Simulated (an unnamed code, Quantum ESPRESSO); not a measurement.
# MgTe: vibrational entropy S against temperature, fitted and tested on a withheld row

System: MgTe, 1 Mg and 1 Te in the cell, space group F-43m. Cell as run: a = 4.600, b = 4.600, c = 4.600 Å, angles 60.0, 60.0, 60.0°, 2 atoms.

Method: DFT PBE, scalar-relativistic, plane waves, SSSP efficiency pseudopotentials (Quantum ESPRESSO 7.5). Settings shared by all rows: cutoff 60 Ry, 6×6×6 k-mesh, fixed occupations, 2×2×2 q-mesh, acoustic sum rule “simple”, DOS mesh 12×12×12. QE SSSP and the unnamed code, PAW differ by 0.7 cm⁻¹ in the root mean square and by 1.3 cm⁻¹ at most, 0.5 % of the highest mode compared (acoustic modes at Γ left out; ph.x's values are those before the sum rule); the two use different potentials, and the cell was not relaxed for the second set. These are harmonic frequencies at zero temperature: anharmonic shifts and linewidths and thermal expansion are left out. Spin-orbit coupling is left out, which can matter for the heavy elements here. The unnamed code's log warns that force constants on this k mesh are to be taken as unconverged, an error that the frequencies of both programs share.

Harmonic thermodynamic functions per atom, summed over the density of states scaled to three modes an atom; melting is ignored.

Computed values, one withheld:

| temperature (K) | vibrational entropy S (J/mol-atom/K) |
| --- | --- |
| 0 | 0.00 |
| 50 | 7.22 |
| 100 | 16.20 |
| 200 | 29.76 |
| 300 | 39.03 |
| 400 | 45.89 |
| 500 | 51.31 |
| 600 | 55.78 |
| 700 | 59.58 |
| 800 | 62.88 |
| 900 | 65.79 |
| 1000 | ? |

**Question.** What vibrational entropy S should the row at temperature = 1000 K hold? Fit a suitable law to the other rows.

**Law.** At high temperature the harmonic entropy is S = 3R [ln(T/θ₀) + 1] + b/T², with kθ₀ the geometric mean of ħω, so S − 3R ln T is a straight line in 1/T² (3R = 24.943 J/(mol K), T in K). Only rows from 300 K up are used. In symbols, S − 3R ln T = c0 + c1 (10⁴/T²), with vibrational entropy S in J/mol-atom/K.

**Fit.** Least squares on 7 rows: the means are 0.0413953 for 10⁴/T² and -103.693 for S − 3R ln T; the sums about the means are Sxx = 0.00744136 and Sxy = 0.0481314. So c1 = Sxy/Sxx = 6.4681 and c0 = -103.693 − c1 × 0.0413953 = -103.961.

```
temperature (K)    10⁴/T²  S − 3R ln T  computed     fit  computed − fit
            300   0.11111    -103.2417     39.03  39.029           0.001
            400    0.0625    -103.5575     45.89  45.891          -0.001
            500      0.04    -103.7035     51.31  51.311          -0.001
            600  0.027778    -103.7812     55.78  55.780           0.000
            700  0.020408    -103.8262     59.58  59.577           0.003
            800  0.015625    -103.8569     62.88  62.877           0.003
            900  0.012346    -103.8849     65.79  65.794          -0.004
```

The intercept is 3R (1 − ln θ₀), so θ₀ = exp(1 − c0/3R) = 176 K, or 122 cm⁻¹.

**Prediction.** At temperature = 1000 K, 10⁴/T² = 0.01, the fit gives S − 3R ln T = -103.8963, so the law predicts 68.407 J/mol-atom/K. The computed value is 68.40 J/mol-atom/K, within one unit of its last digit of the prediction. The row lies beyond the fitted rows, so this is an extrapolation.

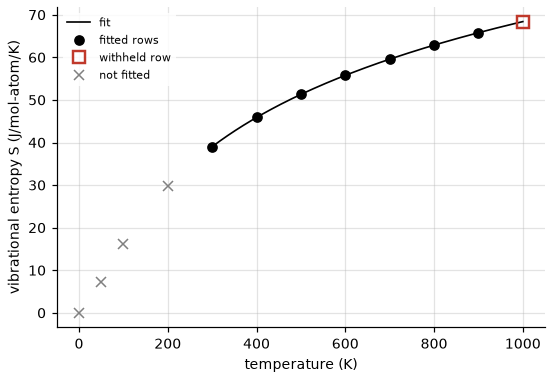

The rows, the fitted law and the withheld row.

Measured cost of this study's runs, whether or not they are used above (PBE, MgTe, 2 atoms, k-mesh 6×6×6, cutoff 60 Ry), on shared hosts:

| program | run | q-mesh | hardware | wall time |
| --- | --- | --- | --- | --- |
| Quantum ESPRESSO's pw.x | SCF | – | 4 MPI ranks of Arm Neoverse V1 | 6.8 s |
| Quantum ESPRESSO's ph.x | phonons by linear response | 2×2×2 | 4 MPI ranks of Arm Neoverse V1 | 4 min |
| Quantum ESPRESSO's matdyn.x | phonon density of states | 2×2×2 | 1 thread of Arm Neoverse V1 | 4.2 s |

Each time is that of one step. Some steps read the files of earlier runs, which need not all be listed here.

[Host names and launcher messages were left out of these logs when they were recorded.]

[Logs are printed without paths, hosts, clocks, repeated set-up lines and the standing remarks that a program may print on its own settings, such as how far it seeks lower states.]

[Hosts, paths, dates, database ids (printed as entryN), source tags and the programs' standing remarks are cut or masked in the printed files.]
